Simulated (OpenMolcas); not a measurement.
**Multiconfigurational calculation, with input and output: Mn⁴⁺**

System: Mn⁴⁺, among 6 point charges of −1.5 e at 1.8 Å, trigonal antiprism (D3d), axial distortion 0.98, whose field is part of the energies.
Method: state-averaged CASSCF, active space 3 electrons in the shell 3d, basis ANO-RCC-VDZP, DKH2 scalar Hamiltonian, spin-orbit coupling by RASSI with atomic mean-field integrals (OpenMolcas).

Input:
```
&GATEWAY
Coord
1

Mn 0.0 0.0 0.0
Basis=ANO-RCC-VDZP
Group=XYZ
NoMove
AngMom=0.0 0.0 0.0
AMFI
XField
3 Angstrom 0
0.000000 1.449571 1.067120 -1.500000
1.255365 -0.724785 1.067120 -1.500000
1.255365 0.724785 -1.067120 -1.500000
&SEWARD
&RASSCF
FileOrb=start.orb
Symmetry=1
Spin=4
nActEl=3 0 0
Inactive=3 6
Ras2=5 0
CIRoot=10 10 1
SDav=10
CIMx=300
Iter=120 100
PrWF=0.3
OrbListing=Nothing
MaxOrb=0
>>> COPY $Project.JobIph JOB001
&RASSCF
FileOrb=start.orb
Symmetry=1
Spin=2
nActEl=3 0 0
Inactive=3 6
Ras2=5 0
CIRoot=40 40 1
SDav=40
CIMx=300
Iter=120 100
PrWF=0.3
OrbListing=Nothing
MaxOrb=0
>>> COPY $Project.JobIph JOB002
&RASSI
NrOfJobIphs=2 10 40
1 2 3 4 5 6 7 8 9 10
1 2 3 4 5 6 7 8 9 10 11 12 13 14 15 16 17 18 19 20 21 22 23 24 25 26 27
28 29 30 31 32 33 34 35 36 37 38 39 40
IphNames
JOB001
JOB002
EJob
SpinOrbit
DIPRint=1.0
SOCoupling=1000.0
Subsets=2
Property=9
'ANGMOM' 1 'ANGMOM' 2 'ANGMOM' 3 'MLTPL  1' 1 'MLTPL  1' 2 'MLTPL  1' 3
'AMFI' 1 'AMFI' 2 'AMFI' 3
SOProperty=3
'ANGMOM' 1 'ANGMOM' 2 'ANGMOM' 3
```

The file start.orb holds starting orbitals from an earlier step. A driver script formed the levels outside the program, from RASSI's spin-orbit matrix and the active-space energies, averaged over the components of each term or state.

Command:
```bash
OMP_NUM_THREADS=1 MOLCAS_MEM=1689 MOLCAS_PROJECT=a pymolcas a.inp > a.log  # once for each step of the input, in one work folder
```

Log (extracts):
```
--- SEWARD ---
Basis set label: MN.ANO-RCC...5S4P2D1F.

      Electronic valence basis set:
      ------------------
      Associated Effective Charge  25.000000 au
      Associated Actual Charge     25.000000 au
      Nuclear Model: Point charge

      Shell  nPrim  nBasis  Cartesian Spherical Contaminant
         s      21       5        X
         p      15       4        X
         d      10       2                 X
         f       6       1                 X
                  Relativistic Douglas-Kroll-Hess integrals:
                    - DKH order of Hamiltonian: 2
                    - DKH order of Properties : 0
                  Atomic mean-field integrals
--- RASSCF ---
Wave function specifications:
      -----------------------------

      Number of closed shell electrons          18
      Number of electrons in active shells       3
      Max number of holes in RAS1 space          0
      Max nr of electrons in RAS3 space          0
      Number of inactive orbitals                9
      Number of active orbitals                  5
      Number of secondary orbitals              20
      Spin quantum number                      1.5
      State symmetry                             1
Orbital specifications:
      -----------------------

      Symmetry species                           1   2
                                                ag  au
      Frozen orbitals                            0   0
      Inactive orbitals                          3   6
      Active orbitals                            5   0
      RAS1 orbitals                              0   0
      RAS2 orbitals                              5   0
      RAS3 orbitals                              0   0
      Secondary orbitals                         7  13
      Deleted orbitals                           0   0
      Number of basis functions                 15  19
      Number of CSFs                            10
      Number of root(s) required                10
      Iter CI   SX   CI       RASSCF       Energy    max ROT     max BLB   max BLB  Level Ln srch  Step   QN
          iter iter root      energy       change     param      element    value   shift minimum  type update
 Nr of preliminary CI iterations:   1
      Total energies have been shifted. Add                -1000.00 au
        1   1    6    0  -163.70659318    0.00E+00  -2.37E-01*   6  12 2 -5.94E-01*  0.00   0.00    SX    NO
        2   1    7    0  -164.09484992   -3.88E-01* -4.10E-02    5  11 2  2.10E-01*  0.02   0.00    SX    NO
        3   1    6    0  -164.10816120   -1.33E-02* -2.74E-02    6  12 2 -4.28E-02*  0.00   0.00    SX    NO
        4   1    6    0  -164.11002340   -1.86E-03* -1.20E-02    5  11 2  2.34E-02*  0.00   0.00    SX    NO
        5   1    6    0  -164.11039165   -3.68E-04* -3.82E-03    6  12 2 -1.04E-02*  0.00   0.68    QN   YES
        6   1    5    0  -164.11049669   -1.05E-04*  5.69E-04    6  12 2 -1.81E-04*  0.00   1.02    QN   YES
        7   1    4    0  -164.11049673   -3.90E-08*  6.16E-04    6  10 1 -1.75E-04*  0.00   0.55    SX   YES
        8   1    4    0  -164.11049672    9.00E-09   4.54E-04    6  10 1  1.84E-04*  0.00   0.49    SX   YES
        9   1    4    0  -164.11049681   -8.74E-08* -1.38E-04    6  10 1 -8.02E-05   0.00   0.70    QN   YES
       10   1    2    0  -164.11049683   -2.04E-08*  2.06E-07    5  11 2  3.10E-07   0.00   1.00    QN   YES
       11   1    2    0  -164.11049683    2.05E-12  -5.29E-08    5  11 2 -4.02E-08   0.00   0.03    QN   YES
      Convergence after 11 iterations
       12   1    2    0  -164.11049683    0.00E+00  -5.29E-08    4  10 2 -1.94E-08   0.00   0.03    QN   YES
      Natural orbitals and occupation numbers for root  1
      sym 1:   0.999279   1.000000   0.999279   0.000721   0.000721
      Natural orbitals and occupation numbers for root  2
      sym 1:   0.752152   0.247848   1.000000   0.247848   0.752152
      Natural orbitals and occupation numbers for root  3
      sym 1:   0.752149   1.000000   0.247851   0.752149   0.247851
::    RASSCF root number  1 Total energy:  -1164.15534974
::    RASSCF root number  2 Total energy:  -1164.14124826
::    RASSCF root number  3 Total energy:  -1164.14124826
::    RASSCF root number  4 Total energy:  -1164.13995052
::    RASSCF root number  5 Total energy:  -1164.12981307
::    RASSCF root number  6 Total energy:  -1164.12936706
::    RASSCF root number  7 Total energy:  -1164.12936706
::    RASSCF root number  8 Total energy:  -1164.04760304
::    RASSCF root number  9 Total energy:  -1164.04760301
::    RASSCF root number 10 Total energy:  -1164.04341829
--- RASSCF ---
Wave function specifications:
      -----------------------------

      Number of closed shell electrons          18
      Number of electrons in active shells       3
      Max number of holes in RAS1 space          0
      Max nr of electrons in RAS3 space          0
      Number of inactive orbitals                9
      Number of active orbitals                  5
      Number of secondary orbitals              20
      Spin quantum number                      0.5
      State symmetry                             1
Orbital specifications:
      -----------------------

      Symmetry species                           1   2
                                                ag  au
      Frozen orbitals                            0   0
      Inactive orbitals                          3   6
      Active orbitals                            5   0
      RAS1 orbitals                              0   0
      RAS2 orbitals                              5   0
      RAS3 orbitals                              0   0
      Secondary orbitals                         7  13
      Deleted orbitals                           0   0
      Number of basis functions                 15  19
      Number of CSFs                            40
      Number of root(s) required                40
      Iter CI   SX   CI       RASSCF       Energy    max ROT     max BLB   max BLB  Level Ln srch  Step   QN
          iter iter root      energy       change     param      element    value   shift minimum  type update
 Nr of preliminary CI iterations:   1
      Total energies have been shifted. Add                -1000.00 au
        1   1    6    0  -163.97708114    0.00E+00  -1.54E-02    4  11 1 -1.22E-02*  0.00   0.00    SX    NO
        2   1    6    0  -163.97774514   -6.64E-04*  4.79E-03    6  12 2 -1.19E-02*  0.00   0.00    SX    NO
        3   1    5    0  -163.97782508   -7.99E-05*  2.32E-03    6  12 2  4.67E-03*  0.00   0.00    SX    NO
        4   1    5    0  -163.97784108   -1.60E-05*  1.04E-03    5  10 2 -2.17E-03*  0.00   0.00    SX    NO
        5   1    5    0  -163.97784440   -3.32E-06*  3.24E-04    5  10 2  9.84E-04*  0.00   0.69    QN   YES
        6   1    4    0  -163.97784527   -8.74E-07*  6.03E-05    6  10 1 -1.76E-05   0.00   1.00    QN   YES
        7   1    3    0  -163.97784527   -4.09E-10   2.73E-05    6  10 1  1.46E-05   0.00   0.55    QN   YES
      Convergence after  7 iterations
        8   1    3    0  -163.97784527   -9.36E-10   2.73E-05    6  12 2  3.87E-08   0.00   0.55    QN   YES
      Natural orbitals and occupation numbers for root  1
      sym 1:   0.963711   0.166832   0.816090   0.153768   0.899599
      Natural orbitals and occupation numbers for root  2
      sym 1:   0.882850   0.153571   0.971957   0.167078   0.824545
      Natural orbitals and occupation numbers for root  3
      sym 1:   0.830073   0.292135   0.878446   0.197386   0.801960
::    RASSCF root number  1 Total energy:  -1164.05367264
::    RASSCF root number  2 Total energy:  -1164.05367263
::    RASSCF root number  3 Total energy:  -1164.05137341
::    RASSCF root number  4 Total energy:  -1164.05137341
::    RASSCF root number  5 Total energy:  -1164.05115325
::    RASSCF root number  6 Total energy:  -1164.04845969
::    RASSCF root number  7 Total energy:  -1164.04316271
::    RASSCF root number  8 Total energy:  -1164.04316271
::    RASSCF root number  9 Total energy:  -1164.04309597
::    RASSCF root number 10 Total energy:  -1164.02344720
::    RASSCF root number 11 Total energy:  -1164.02256618
::    RASSCF root number 12 Total energy:  -1164.02256618
::    RASSCF root number 13 Total energy:  -1164.02108596
::    RASSCF root number 14 Total energy:  -1164.02108596
::    RASSCF root number 15 Total energy:  -1164.02082126
::    RASSCF root number 16 Total energy:  -1164.01397642
::    RASSCF root number 17 Total energy:  -1164.01397641
::    RASSCF root number 18 Total energy:  -1164.01039937
::    RASSCF root number 19 Total energy:  -1164.00999677
::    RASSCF root number 20 Total energy:  -1164.00999677
::    RASSCF root number 21 Total energy:  -1164.00833022
::    RASSCF root number 22 Total energy:  -1164.00833021
::    RASSCF root number 23 Total energy:  -1164.00621751
::    RASSCF root number 24 Total energy:  -1164.00048412
::    RASSCF root number 25 Total energy:  -1163.99926943
::    RASSCF root number 26 Total energy:  -1163.99926942
::    RASSCF root number 27 Total energy:  -1163.99249922
::    RASSCF root number 28 Total energy:  -1163.99249919
::    RASSCF root number 29 Total energy:  -1163.92795897
::    RASSCF root number 30 Total energy:  -1163.92675836
--- RASSI ---
SPIN-FREE ENERGIES:
  (Shifted by EMIN (a.u.) =      -1164.1553497428)

 SF State       Relative EMIN(au)   Rel lowest level(eV)    D:o, cm**(-1)      L_eff

     1             0.0000000000        0.0000000000              0.0000         3.0
     2             0.0141014815        0.3837208602           3094.9175         3.0
     3             0.0141014828        0.3837208941           3094.9177         3.0
     4             0.0153992246        0.4190342493           3379.7391         3.0
     5             0.0255366728        0.6948882673           5604.6519         3.0
     6             0.0259826830        0.7070248225           5702.5398         3.0
     7             0.0259826861        0.7070249066           5702.5404         3.0
    11             0.1016771065        2.7667750167          22315.5455         4.0
    12             0.1016771098        2.7667751084          22315.5462         4.0
    13             0.1039763289        2.8293400448          22820.1664         4.1
    14             0.1039763301        2.8293400791          22820.1667         4.1
    15             0.1041964923        2.8353309987          22868.4867         4.0
    16             0.1068900564        2.9086266112          23459.6557         4.0
     8             0.1077467005        2.9319370832          23647.6674         1.0
     9             0.1077467324        2.9319379524          23647.6744         1.0
    10             0.1119314536        3.0458100165          24566.1145         1.0
    17             0.1121870305        3.0527646185          24622.2072         4.0
    18             0.1121870313        3.0527646394          24622.2073         4.0
    19             0.1122537698        3.0545806874          24636.8547         3.9
    20             0.1319025477        3.5892511733          28949.2630         3.7
    21             0.1327835616        3.6132247827          29142.6232         3.9
    22             0.1327835669        3.6132249269          29142.6244         3.9
    23             0.1342637802        3.6535035808          29467.4937         4.6
    24             0.1342637856        3.6535037293          29467.4949         4.6
    25             0.1345284870        3.6607066214          29525.5901         4.6
    26             0.1413733188        3.8469639820          31027.8570         4.3
    27             0.1413733333        3.8469643786          31027.8602         4.3
    28             0.1449503761        3.9443006704          31812.9304         3.8
    29             0.1453529744        3.9552559290          31901.2905         4.2
    30             0.1453529776        3.9552560162          31901.2912         4.2
    31             0.1470195272        4.0006051390          32267.0565         4.0
    32             0.1470195292        4.0006051956          32267.0570         4.0
    33             0.1491322348        4.0580948441          32730.7423         4.7
    34             0.1548656266        4.2141083817          33989.0763         2.9
    35             0.1560803133        4.2471616899          34255.6692         2.8
    36             0.1560803226        4.2471619439          34255.6713         2.8
    37             0.1628505256        4.4313885512          35741.5591         3.2
    38             0.1628505543        4.4313893338          35741.5654         3.2
    39             0.2273907707        6.1876180894          49906.5056         3.0
    40             0.2285913785        6.2202882942          50170.0085         3.0
Eigenvalues of complex Hamiltonian:
   -----------------------------------
  (Shifted by EMIN (a.u.) =      -1164.1553497428)

 SO State       Relative EMIN(au)   Rel lowest level(eV)    D:o, cm**(-1)     J-value

     1            -0.0005431033        0.0000000000              0.0000         2.6
     2            -0.0005431033        0.0000000000              0.0000         2.6
     3            -0.0004865476        0.0015389602             12.4126         2.5
     4            -0.0004865476        0.0015389602             12.4126         2.5
     5             0.0133448108        0.3779093948           3048.0448         2.8
     6             0.0133448108        0.3779093948           3048.0448         2.8
     7             0.0136606101        0.3865027313           3117.3548         3.1
     8             0.0136606101        0.3865027313           3117.3548         3.1
     9             0.0138970498        0.3929365826           3169.2473         2.9
    10             0.0138970498        0.3929365826           3169.2473         2.9
    11             0.0142735458        0.4031815607           3251.8786         2.8
    12             0.0142735458        0.4031815607           3251.8786         2.8
    13             0.0149752695        0.4222764377           3405.8892         1.8
    14             0.0149752695        0.4222764377           3405.8892         1.8
    15             0.0153252777        0.4318006444           3482.7071         2.3
    16             0.0153252777        0.4318006444           3482.7071         2.3
    17             0.0244090541        0.6789827931           5476.3656         2.2
    18             0.0244090541        0.6789827931           5476.3656         2.2
    19             0.0249395441        0.6934181607           5592.7946         3.0
    20             0.0249395441        0.6934181607           5592.7946         3.0
    21             0.0249795895        0.6945078525           5601.5836         2.5
    22             0.0249795895        0.6945078525           5601.5836         2.5
    23             0.0269106854        0.7470556494           6025.4102         3.3
    24             0.0269106854        0.7470556494           6025.4102         3.3
    25             0.0271786453        0.7543472102           6084.2206         3.2
    26             0.0271786453        0.7543472102           6084.2206         3.2
    27             0.0282530876        0.7835842740           6320.0334         3.4
    28             0.0282530876        0.7835842740           6320.0334         3.4
    29             0.1008143080        2.7580756693          22245.3805         2.7
    30             0.1008143080        2.7580756693          22245.3805         2.7
    31             0.1012016793        2.7686165792          22330.3987         2.9
    32             0.1012016793        2.7686165792          22330.3987         2.9
    33             0.1035356947        2.8321283736          22842.6558         2.8
    34             0.1035356947        2.8321283736          22842.6558         2.8
    35             0.1039062377        2.8422113627          22923.9806         3.4
    36             0.1039062377        2.8422113627          22923.9806         3.4
    37             0.1043236522        2.8535697900          23015.5925         3.5
    38             0.1043236522        2.8535697900          23015.5925         3.5
    39             0.1064534170        2.9115236406          23483.0218         1.1
    40             0.1064534170        2.9115236406          23483.0218         1.1
    41             0.1070033632        2.9264884408          23603.7211         1.6
Weights of the five most important spin-orbit-free states for each spin-orbit state.

 SO State  Total energy (au)           Spin-free states, spin, and weights
 -------------------------------------------------------------------------------------------------------
    1        -0.000543       1 1.5  0.9669    3 1.5  0.0154    2 1.5  0.0154    4 1.5  0.0016   19 0.5  0.0003
    2        -0.000543       1 1.5  0.9669    3 1.5  0.0154    2 1.5  0.0154    4 1.5  0.0016   19 0.5  0.0003
    3        -0.000487       1 1.5  0.9716    4 1.5  0.0146    2 1.5  0.0065    3 1.5  0.0065   17 0.5  0.0002
    4        -0.000487       1 1.5  0.9716    4 1.5  0.0146    2 1.5  0.0065    3 1.5  0.0065   17 0.5  0.0002
    5         0.013345       2 1.5  0.4613    3 1.5  0.4613    4 1.5  0.0652    6 1.5  0.0051    7 1.5  0.0051
    6         0.013345       2 1.5  0.4613    3 1.5  0.4613    4 1.5  0.0652    6 1.5  0.0051    7 1.5  0.0051
    7         0.013661       3 1.5  0.4607    2 1.5  0.4607    1 1.5  0.0245    7 1.5  0.0180    6 1.5  0.0180
    8         0.013661       3 1.5  0.4607    2 1.5  0.4607    1 1.5  0.0245    7 1.5  0.0180    6 1.5  0.0180
    9         0.013897       2 1.5  0.4513    3 1.5  0.4513    4 1.5  0.0383    7 1.5  0.0186    6 1.5  0.0186
   10         0.013897       2 1.5  0.4513    3 1.5  0.4513    4 1.5  0.0383    7 1.5  0.0186    6 1.5  0.0186
   11         0.014274       3 1.5  0.4700    2 1.5  0.4700    4 1.5  0.0344    6 1.5  0.0094    7 1.5  0.0094
   12         0.014274       3 1.5  0.4700    2 1.5  0.4700    4 1.5  0.0344    6 1.5  0.0094    7 1.5  0.0094
```

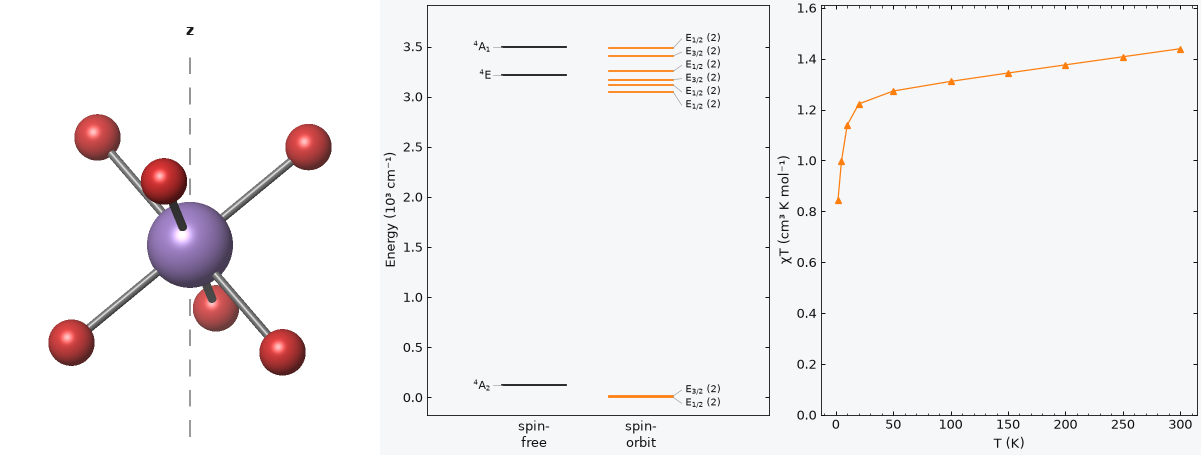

Fig. 1: Mn⁴⁺ (3d³) among 6 point charges of −1.5 e at 1.8 Å, arranged as: trigonal antiprism (D3d), axial distortion 0.98, with its levels and susceptibility. Labels give the representation in O, Td, D4 or D3 as the site allows (double group for half-integer spin) where it could be assigned and, in brackets, the degeneracy; spin-free states, where drawn, share the zero of the spin-orbit levels. Powder susceptibility by Van Vleck's formula. The ground level is E₁/₂, a Kramers doublet, 100 % from states of spin multiplicity 4. Its principal g values are 1.69, 3.21 and 3.21, easy-plane. The next level lies at 12 cm⁻¹ (E₃/₂). The lowest spin-free state is ⁴A₂, from the free-ion F term; of the same spin there follow at 3,090 cm⁻¹ (⁴E) and 3,380 cm⁻¹ (⁴A₁) above it. χT is 0.846 cm³ K mol⁻¹ at 2 K and 1.44 at 300 K, an effective moment of 3.39 μB.

Key numbers:

| quantity | value |
| --- | --- |
| outcome | converged |
| energy of the lowest spin-free term | −1164.15535 hartree |
| energy of the lowest spin-orbit level | −1164.15589 hartree |
| largest spread among components of a term | 0.0 cm⁻¹ |
| hardware | 1 CPU thread, shared host |
| wall time | 7.9 s |

Remarks:

Without dynamic correlation the splittings between terms come out too large, often by 20 to 50 %. To bear in mind: point charges lack covalency, field too small at true ligand charges.
